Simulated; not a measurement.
# The two refractive indices of WS₂

Tungstenite (WS₂), space group P6₃/mmc (No. 194); a = 3.153 Å and c = 12.323 Å. The run used LDA, from independent transitions between the bands, on a mesh of 12 × 12 × 3 k-points with the bands interpolated in between.

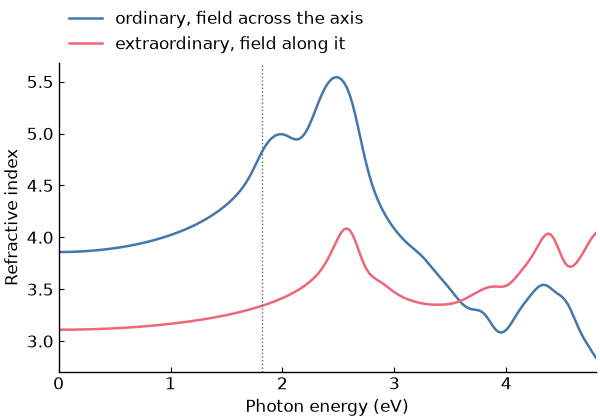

| photon energy (eV) | ordinary | extraordinary | difference |
| --- | --- | --- | --- |
| 0 | 3.858 | 3.110 | −0.748 |
| 1 | 4.022 | 3.167 | −0.855 |

In this calculation the crystal is optically negative below the gap: light polarised along the optic axis sees the lower index, and the difference far below the gap is −0.748. At 1.7 eV, just below the smallest vertical gap of 1.82 eV, it is −1.270. The dotted line marks that gap. Local fields are left out. They act differently on the two directions and can change the difference.

The smallest gap of all, 0.90 eV, is indirect; the weak absorption that sets in there needs phonons and is missing here. Two errors of the gap work against each other: LDA as a rule makes it too small, and leaving out spin–orbit coupling, which is sizeable for W, as a rule makes it too large.

Cost of the run (SCF, optical response and bands, LDA, WS2, 6 atoms, k-mesh 8×8×2, cutoff 420 eV, dense mesh 12×12×3): 77 s of wall time on 4 threads of Intel Xeon at 2.50GHz (Skylake/Cascade Lake), shared host.
